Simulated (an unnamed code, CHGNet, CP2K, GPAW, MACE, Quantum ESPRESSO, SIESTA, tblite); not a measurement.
# I-4 (COD entry) Al2CdS4, size series (56 atoms) in GPAW

Aim: run I-4 (COD entry) Al2CdS4, size series (56 atoms) in GPAW and see how near its forces come to a plane-wave reference.

Program: GPAW 26.7.0. Level of theory: the method is named at each step. Results are calculated unless marked as measured.

**1. The structure**

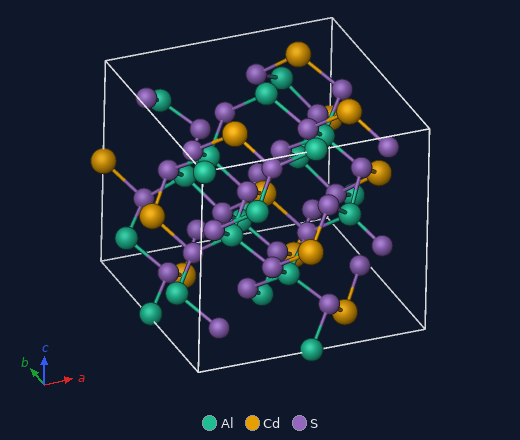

The cell as given, slightly off an axis (aluminium teal, cadmium orange, sulfur purple). Bonds to atoms that aren't drawn are left out. Some periodic images of atoms are drawn too.

The cell holds 56 atoms: 16 Al, 8 Cd and 32 S. Its edges and angles: a = 11.128 Å, b = 11.128 Å, c = 10.320 Å, α = 90.0°, β = 90.0°, γ = 90.0°. It derives from Al2CdS4 (I-4 (measured, COD)), repeated 2×2×1. I-4 (COD entry) Al2CdS4 (cell 5.564, 5.564, 10.32, 90, 90, 90), 2 x 2 x 1 conventional cells; every coordinate displaced by a Gaussian of 0.08 Å. Then every atom was moved at random, 0.03 Å r.m.s. a Cartesian component.

The yardstick, on the same geometry:

- method: Kohn-Sham DFT, PBE, PAW, plane waves (unnamed code); cutoff 420 eV, Γ point, fermi-dirac smearing of 0.05 eV; PAW set soft_2
- r.m.s. force component: 1.254 eV/Å
- longest force: 4.442 eV/Å
- pressure: 1.232 GPa
- gap (highest filled to lowest empty level): 2.17 eV
- SCF cycles: 7
- time: 4.5 s on 8 threads of Arm Neoverse V2, shared host
- CPU time: 32 s

**2. PBE, LCAO dzp, h 0.2 Å**

Method: Kohn-Sham DFT, PBE, PAW, atomic orbitals (dzp).

run.py reads:

```python
import numpy as np
from ase.io import read
from gpaw import GPAW, FermiDirac

atoms = read("structure.xyz")
atoms.calc = GPAW(
    mode="lcao",
    basis="dzp",
    h=0.2,
    xc="PBE",
    kpts={"size": (1, 1, 1), "gamma": True},
    occupations=FermiDirac(0.05),
    maxiter=200,
    symmetry={"point_group": False},
    txt="gpaw.txt",
)
energy = atoms.get_potential_energy(force_consistent=True)
forces = atoms.get_forces()
print(f"energy {energy:.6f} eV")
print("forces (eV/A)")
for i, (a, f) in enumerate(zip(atoms, forces)):
    print(f"{i:4d} {a.symbol:2s} {f[0]:10.5f} {f[1]:10.5f} {f[2]:10.5f}")
print(f"Fermi level {atoms.calc.get_fermi_level():.4f} eV")
for k in range(len(atoms.calc.get_ibz_k_points())):
    for s in range(atoms.calc.get_number_of_spins()):
        e = atoms.calc.get_eigenvalues(kpt=k, spin=s)
        n = np.searchsorted(e, atoms.calc.get_fermi_level())
        print(f"k {k} spin {s} levels about the Fermi level:", np.round(e[max(n - 6, 0):n], 4).tolist(), "|", np.round(e[n:n + 6], 4).tolist())
```

structure.xyz reads:

```xyz
56
Lattice="11.12800 0.00000 0.00000 0.00000 11.12800 0.00000 0.00000 0.00000 10.32000" Properties=species:S:1:pos:R:3 pbc="T T T"
Al 0.09704 2.78990 2.60931
Al 2.74472 0.00445 7.71926
Al 0.12908 0.07767 10.23610
Al 2.75106 2.84365 5.03998
Cd 2.79279 2.81928 10.26396
Cd 11.12121 11.06702 5.18745
S 1.55247 1.29775 1.29960
S 4.24533 4.30954 1.25894
S 1.37642 4.28383 8.93093
S 4.04603 1.40591 8.97572
S 4.03546 4.11291 6.38261
S 1.27961 1.49594 6.29345
S 4.17556 1.43829 3.83563
S 1.44775 4.13294 3.73336
Al 0.01758 8.37304 2.59496
Al 2.68196 5.43024 7.78737
Al 0.06298 5.57691 0.12745
Al 2.90808 8.54953 5.13957
Cd 2.85978 8.35713 0.11703
Cd 11.10997 5.48176 5.22223
S 1.43996 6.85819 1.31446
S 4.10979 9.77862 1.48835
S 1.41570 9.66489 8.86116
S 4.12849 7.00585 8.95023
S 4.16098 9.79053 6.65207
S 1.36385 6.92607 6.57436
S 4.07674 6.92418 3.84585
S 1.40914 9.67502 3.68713
Al 5.53896 2.71768 2.56473
Al 8.61051 10.90399 7.81389
Al 5.60540 0.09937 10.31257
Al 8.49589 2.71390 5.04080
Cd 8.38183 2.77933 0.00031
Cd 5.45328 0.08435 5.05525
S 7.03512 1.50540 1.33242
S 9.72242 4.24722 1.37225
S 6.94131 4.07863 9.05487
S 9.71141 1.33391 8.96983
S 9.64408 4.13617 6.48643
S 6.91294 1.53544 6.44030
S 9.54415 1.39345 3.89281
S 7.09966 4.22608 3.60674
Al 5.57257 8.27400 2.44501
Al 8.38384 5.59994 7.62679
Al 5.53907 5.61975 0.02291
Al 8.39318 8.41266 5.08229
Cd 8.32308 8.46351 0.03406
Cd 5.48978 5.56378 5.24968
S 6.78875 6.85396 1.33293
S 9.78329 9.79876 1.38247
S 6.86141 9.78441 8.93908
S 9.86575 6.97670 8.99966
S 9.80099 9.51155 6.42048
S 6.95200 7.07407 6.40480
S 9.62694 6.88100 3.71272
S 7.02600 9.70417 3.83264
```

The run is started by

```bash
$ OMP_NUM_THREADS=1 python run.py > output.txt
```

Output:

```text
energy -229.865172 eV
forces (eV/A)
   0 Al   -1.16304   -0.77428   -0.74778
   1 Al   -0.84975    0.75680   -0.06011
   2 Al   -0.20480   -0.88360    0.17376
   3 Al   -0.10018   -0.69314    0.30859
   4 Cd   -0.43196    1.48918    0.68944
   5 Cd   -0.39776   -0.40878   -1.13438
   6 S    -2.14567   -0.52053    1.25287
   7 S     0.23379   -0.63425    1.42575
   8 S    -2.46355   -0.86434    1.16179
   9 S     2.23132   -2.16454   -1.22881
  10 S    -1.13511   -0.97386    1.52587
  11 S     2.52110    0.99752    1.85471
  12 S    -2.44684    2.28615   -2.15978
  13 S     0.63416   -0.11367   -0.49564
  14 Al   -0.79404   -1.62678   -0.59468
  15 Al    1.75288    2.54451   -1.56481
  16 Al   -0.80719    0.03886   -1.03915
  17 Al   -0.63694   -1.62530    0.16369
  18 Cd   -0.55110    0.09400   -0.66370
  19 Cd    0.27237    0.79324   -0.60934
  20 S    -1.38336   -0.11433    1.60458
  21 S     2.22823    1.71177    0.41132
  22 S    -1.18622    1.61113    0.09490
  23 S     1.24646   -2.30380   -0.98055
[...]
48 S     1.03872    0.06218    0.26024
  49 S     1.73872    1.20718    0.31172
  50 S    -0.39934    0.97981   -0.55111
  51 S    -0.17410   -1.27352   -0.37974
  52 S    -0.62300   -0.39284    1.55111
  53 S     1.76277    0.43565    1.20135
  54 S     0.01666    1.66870   -0.23776
  55 S    -0.28329   -0.89871   -1.18962
Fermi level 4.5343 eV
k 0 spin 0 levels about the Fermi level: [3.1217, 3.1442, 3.1645, 3.3672, 3.3973, 3.4615] | [5.5963, 6.168, 6.262, 6.3646, 6.465, 6.5066]
```

gpaw.txt:

```text
Input parameters:
  mode=LCAO(),
  basis={'default': 'dzp'},
  h=0.2,
  kpts=MonkhorstPack(size=(1, 1, 1), gamma=True),
  maxiter=200,
  occupations=Occupations(name='fermi-dirac', width=0.05, fixmagmom=False),
  symmetry=Symmetry(point_group=False),
  xc=XC(name='PBE')
Unit cell  # Å
| periodic |         x |         y |         z |   lengths |    angles |
|----------|-----------|-----------|-----------|-----------|-----------|
|      yes | 11.128000 |  0.000000 |  0.000000 | 11.128000 | 90.000000 |
|      yes |  0.000000 | 11.128000 |  0.000000 | 11.128000 | 90.000000 |
|      yes |  0.000000 |  0.000000 | 10.320000 | 10.320000 | 90.000000 |
Number of symmetries: 1
Symmetry operations  # r_c * U_cc + t_c -> r_c
|   | kind |            matrix            |
|---|------|------------------------------|
| 0 |  E   |  1, 0, 0,  0, 1, 0,  0, 0, 1 |
BZ-sampling:
  Number of BZ points: 1
  Number of IBZ points: 1
  Monkhorst-Pack size: [1, 1, 1]
  Monkhorst-Pack shift: [0, 0, 0]
[... lines left out ...]
eigensolver:
density mixing:
  MSR1-Mixer
occupation numbers:
  Fermi-Dirac:
    width: 0.0500  # eV
FastPoissonSolver using
    Stencil: 6*3+1=19 point O(h^6) finite-difference Laplacian
xc functional:
  name: PBE with 2 nearest neighbor stencil
interpolation: tri-quintic # 5. degree polynomial
convergence criteria:
- Maximum [total energy] change in last 3 cyles: 0.0005 eV / valence electron
- Maximum integral of absolute [dens]ity change: 0.0001 electrons / valence electron
- Maximum integral of absolute [eigenst]ate change: 4e-08 eV^2 / valence electron
maximum number of iterations: 200
SCF iterations
|iter     |      energy | eigst |  dens |
|---------|-------------|-------|-------|
|iter:   1| -235.976661 |      c|       |
|iter:   2| -234.547850 |      c| -1.07 |
|iter:   3| -229.924898 |      c| -1.11 |
|iter:   4| -229.994041 |      c| -1.67 |
|iter:   5| -229.892092c|      c| -2.05 |
|iter:   6| -229.865696c|      c| -2.32 |
|iter:   7| -229.865323c|      c| -3.16 |
|iter:   8| -229.865195c|      c| -3.47 |
|iter:   9| -229.865174c|      c| -3.94 |
|iter:  10| -229.865172c|      c| -4.39c|
Converged in 10 steps
Energy contributions relative to reference atoms: (reference = -1670483.555651)
Energy contributions:
  Kinetic:         391.607885
  Coulomb:        -350.782505
  Zero:              1.757959
  External:          0.000000
  Xc:             -272.448511
  Entropy:          -0.000000
  Spinorbit:         0.000000
  ----------------------------
  Free energy:    -229.865172
  Extrapolated:   -229.865172
dipole moment: (1.972448, -37.119919, -64.053229)  # |e|*Ang
Fermi level: 4.534
Eigenvalues  # (at kpt = [0.000, 0.000, 0.000])
| band index |      eig [eV] | occ [0-2] |
|------------|---------------|-----------|
|          0 |        -9.733 |     2.000 |
|        ... |               |           |
|        160 |         3.005 |     2.000 |
|        161 |         3.081 |     2.000 |
[...]
|        175 |         6.852 |     0.000 |
|        ... |               |           |
|        205 |         8.870 |     0.000 |
Gap: 2.135 eV
Transition (v -> c):
  (s=0, k=0, n=167, [0.00, 0.00, 0.00]) -> (s=0, k=0, n=168, [0.00, 0.00, 0.00])
No difference between direct/indirect transitions
```

Banners, paths, timers and routine set-up lines are dropped from the logs unmarked, and long logs keep their key lines alone; longer cuts are marked.

Numbers from this run, and their distance from the reference:

| Quantity | Value |
| --- | --- |
| r.m.s. force component | 1.288 eV/Å |
| r.m.s. difference of force components | 106.2 meV/Å |
| longest difference of force vectors | 363.6 meV/Å |
| force difference over r.m.s. force | 8.472 % |
| slope of forces against the reference's | 1.024 |
| correlation of force components | 0.9969 |
| gap (highest filled to lowest empty level) | 2.135 eV |
| gap difference | -0.0349 eV |

Length of the force difference by element (eV/Å):

| element | atoms | mean | most |
| --- | --- | --- | --- |
| Al | 16 | 0.12 | 0.24 |
| Cd | 8 | 0.09 | 0.18 |
| S | 32 | 0.21 | 0.36 |

Levels nearest the highest filled one (eV from it): -0.34, -0.32, -0.30, -0.09, -0.06, 0.00, 2.13, 2.71, 2.80, 2.90, 3.00, 3.05.

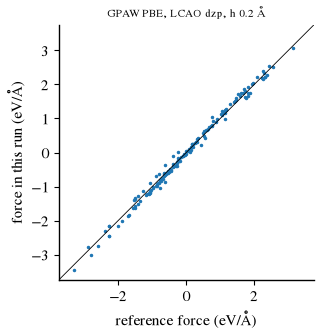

Force components against those of the reference; the line marks equality.

Local excerpt of 13 atoms (numbers count through the whole input) about Cd34, one of the 8 Cd atoms; x, y, z are measured from there.

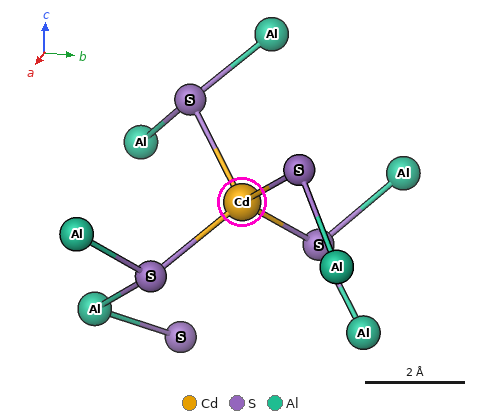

The atoms of the table, within 4.1 Å (arrows a, b, c point along x, y, z); some may hide others; the central atom is ringed.

| atom | x | y | z | distance (Å) | bonds | Fx | Fy | Fz (eV/Å) |
| --- | --- | --- | --- | --- | --- | --- | --- | --- |
| Cd34 | 0.00 | 0.00 | 0.00 | 0.00 | 4 | 2.05 | -1.51 | 1.67 |
| S13 | -1.28 | 1.35 | -1.22 | 2.23 | 3 | -2.45 | 2.29 | -2.16 |
| S40 | 1.46 | 1.45 | 1.39 | 2.48 | 3 | 2.19 | -0.21 | 0.57 |
| S25 | -1.29 | -1.42 | 1.60 | 2.50 | 3 | -0.38 | -0.94 | -0.60 |
| S56 | 1.57 | -1.51 | -1.22 | 2.50 | 3 | -0.28 | -0.90 | -1.19 |
| Al29 | 0.09 | 2.63 | -2.49 | 3.63 | 4 | 0.89 | 1.82 | -0.07 |
| Al18 | -2.55 | -2.66 | 0.08 | 3.68 | 4 | -0.64 | -1.63 | 0.16 |
| Al2 | -2.71 | -0.08 | 2.66 | 3.80 | 4 | -0.85 | 0.76 | -0.06 |
| Al4 | -2.70 | 2.76 | -0.02 | 3.86 | 4 | -0.10 | -0.69 | 0.31 |
| Al43 | 0.12 | -2.94 | -2.61 | 3.93 | 4 | -0.78 | 0.66 | 1.75 |
| Al32 | 3.04 | 2.63 | -0.01 | 4.02 | 4 | -3.47 | 2.40 | 2.02 |
| Al46 | 2.94 | -2.80 | 0.03 | 4.06 | 4 | -0.62 | -1.43 | -0.56 |
| S22 | -1.34 | -1.43 | -3.57 | 4.07 | 3 | 2.23 | 1.71 | 0.41 |

Atoms are counted from 1 here, from 0 in the log.

Forces lie 8.5 % from the reference's.

**3. PBE, LCAO szp(dzp), h 0.2 Å**

Method: Kohn-Sham DFT, PBE, PAW, atomic orbitals (szp(dzp)).

run.py, as its differences from that of step 2:

```diff
@@ -7,3 +7,3 @@
     mode="lcao",
-    basis="dzp",
+    basis="szp(dzp)",
     h=0.2,
```

structure.xyz is that of step 2.

Output:

```text
energy -220.619636 eV
forces (eV/A)
   0 Al   -1.23005   -0.86797   -0.78702
   1 Al   -0.95124    0.87451   -0.11975
   2 Al   -0.22025   -0.94751    0.21756
   3 Al   -0.11311   -0.77710    0.34331
   4 Cd   -0.41809    1.55007    0.69072
   5 Cd   -0.40045   -0.41404   -1.16304
   6 S    -1.93999   -0.56607    1.38161
   7 S     0.02970   -0.61875    1.54339
   8 S    -2.55427   -1.08676    1.09968
   9 S     2.30184   -1.99913   -1.28810
  10 S    -0.95344   -1.03324    1.59352
  11 S     2.39764    1.02699    1.96752
[...]
51 S    -0.11066   -1.10510   -0.45730
  52 S    -0.35563   -0.48166    1.63414
  53 S     1.58961    0.51432    1.28620
  54 S    -0.05372    1.48915   -0.33827
  55 S    -0.28749   -0.70548   -1.29981
Fermi level 4.5750 eV
k 0 spin 0 levels about the Fermi level: [3.1258, 3.1598, 3.1947, 3.4114, 3.439, 3.5372] | [5.6021, 6.2284, 6.2809, 6.4091, 6.526, 6.5473]
```

gpaw.txt:

```text
Input parameters:
  mode=LCAO(),
  basis={'default': 'szp(dzp)'},
  h=0.2,
  kpts=MonkhorstPack(size=(1, 1, 1), gamma=True),
  maxiter=200,
  occupations=Occupations(name='fermi-dirac', width=0.05, fixmagmom=False),
  symmetry=Symmetry(point_group=False),
  xc=XC(name='PBE')
[... lines left out ...]
  Fermi-Dirac:
[... lines left out ...]
convergence criteria:
- Maximum [total energy] change in last 3 cyles: 0.0005 eV / valence electron
[... lines left out ...]
Converged in 9 steps
[... lines left out ...]
  Free energy:    -220.619636
[... lines left out ...]
Fermi level: 4.575
[... lines left out ...]
|          0 |        -9.825 |     2.000 |
|        ... |               |           |
|        160 |         3.028 |     2.000 |
|        161 |         3.096 |     2.000 |
[...]
|        175 |         6.905 |     0.000 |
|        ... |               |           |
|        205 |         9.083 |     0.000 |
Gap: 2.065 eV
Transition (v -> c):
  (s=0, k=0, n=167, [0.00, 0.00, 0.00]) -> (s=0, k=0, n=168, [0.00, 0.00, 0.00])
No difference between direct/indirect transitions
```

Compared with the plane-wave run:

| Quantity | Value |
| --- | --- |
| r.m.s. force component | 1.302 eV/Å |
| r.m.s. difference of force components | 210.3 meV/Å |
| longest difference of force vectors | 600.1 meV/Å |
| force difference over r.m.s. force | 16.77 % |
| slope of forces against the reference's | 1.025 |
| correlation of force components | 0.9872 |
| gap (highest filled to lowest empty level) | 2.065 eV |
| gap difference | -0.1048 eV |

This is a coarse setting, run to see what it loses.

Against the first run (8.5 %), the force difference from the reference is 17 %, with 528 basis functions against 792: the smaller basis costs accuracy.

**4. PBE, LCAO dzp, h 0.2 Å, other mixer settings**

Method: Kohn-Sham DFT, PBE, PAW, atomic orbitals (dzp).

run.py, as its differences from that of step 3:

```diff
@@ -2,3 +2,3 @@
 from ase.io import read
-from gpaw import GPAW, FermiDirac
+from gpaw import GPAW, FermiDirac, Mixer
 
@@ -7,3 +7,3 @@
     mode="lcao",
-    basis="szp(dzp)",
+    basis="dzp",
     h=0.2,
@@ -12,2 +12,3 @@
     occupations=FermiDirac(0.05),
+    mixer=Mixer(0.03, 7, 100),
     maxiter=200,
```

structure.xyz is that of step 3.

Output:

```text
energy -229.865175 eV
forces (eV/A)
   0 Al   -1.16406   -0.77363   -0.74751
   1 Al   -0.84941    0.75718   -0.06060
   2 Al   -0.20544   -0.88408    0.17361
   3 Al   -0.09929   -0.69325    0.30895
   4 Cd   -0.43076    1.49000    0.68798
   5 Cd   -0.39971   -0.40976   -1.13320
[...]
53 S     1.75659    0.43022    1.20086
  54 S     0.01794    1.65945   -0.23928
  55 S    -0.28582   -0.89404   -1.19290
Fermi level 4.5361 eV
k 0 spin 0 levels about the Fermi level: [3.1216, 3.1441, 3.1645, 3.3673, 3.3972, 3.4615] | [5.5959, 6.1677, 6.2616, 6.3642, 6.4646, 6.5063]
```

gpaw.txt:

```text
Input parameters:
  mode=LCAO(),
  basis={'default': 'dzp'},
  h=0.2,
  kpts=MonkhorstPack(size=(1, 1, 1), gamma=True),
  maxiter=200,
[... lines left out ...]
  occupations=Occupations(name='fermi-dirac', width=0.05, fixmagmom=False),
[... lines left out ...]
  Fermi-Dirac:
[... lines left out ...]
convergence criteria:
- Maximum [total energy] change in last 3 cyles: 0.0005 eV / valence electron
[... lines left out ...]
Converged in 14 steps
[... lines left out ...]
  Free energy:    -229.865175
[... lines left out ...]
Fermi level: 4.536
[... lines left out ...]
|        ... |               |           |
|        205 |         8.869 |     0.000 |
Gap: 2.134 eV
Transition (v -> c):
  (s=0, k=0, n=167, [0.00, 0.00, 0.00]) -> (s=0, k=0, n=168, [0.00, 0.00, 0.00])
No difference between direct/indirect transitions
```

Numbers from this run, and their distance from the reference:

- r.m.s. force component: 1.287 eV/Å
- r.m.s. difference of force components: 108.3 meV/Å
- longest difference of force vectors: 367.8 meV/Å
- force difference over r.m.s. force: 8.636 %
- slope of forces against the reference's: 1.023
- correlation of force components: 0.9967
- gap (highest filled to lowest empty level): 2.134 eV
- gap difference: -0.0353 eV
- energy less the same-level run's: -0.0001 meV/atom
- r.m.s. force difference from the same-level run: 4.055 meV/Å

Against the first run (8.5 %), the force difference from the reference is 8.6 % (14 SCF steps against 10): another solver or mixer reaches the same state.

(Continued in part 2 of 2.)

[Also dropped from logs without a mark: logging warnings of Python, and SIESTA's first energy breakdown and zero terms.]

[Logs are printed without paths, hosts, clocks, repeated set-up lines and the standing remarks that a program may print on its own settings, such as how far it seeks lower states.]

[Hosts, paths, dates, database ids (printed as entryN), source tags and the programs' standing remarks are cut or masked in the printed files.]

[This study's Quantum ESPRESSO runs used version 7.5.]
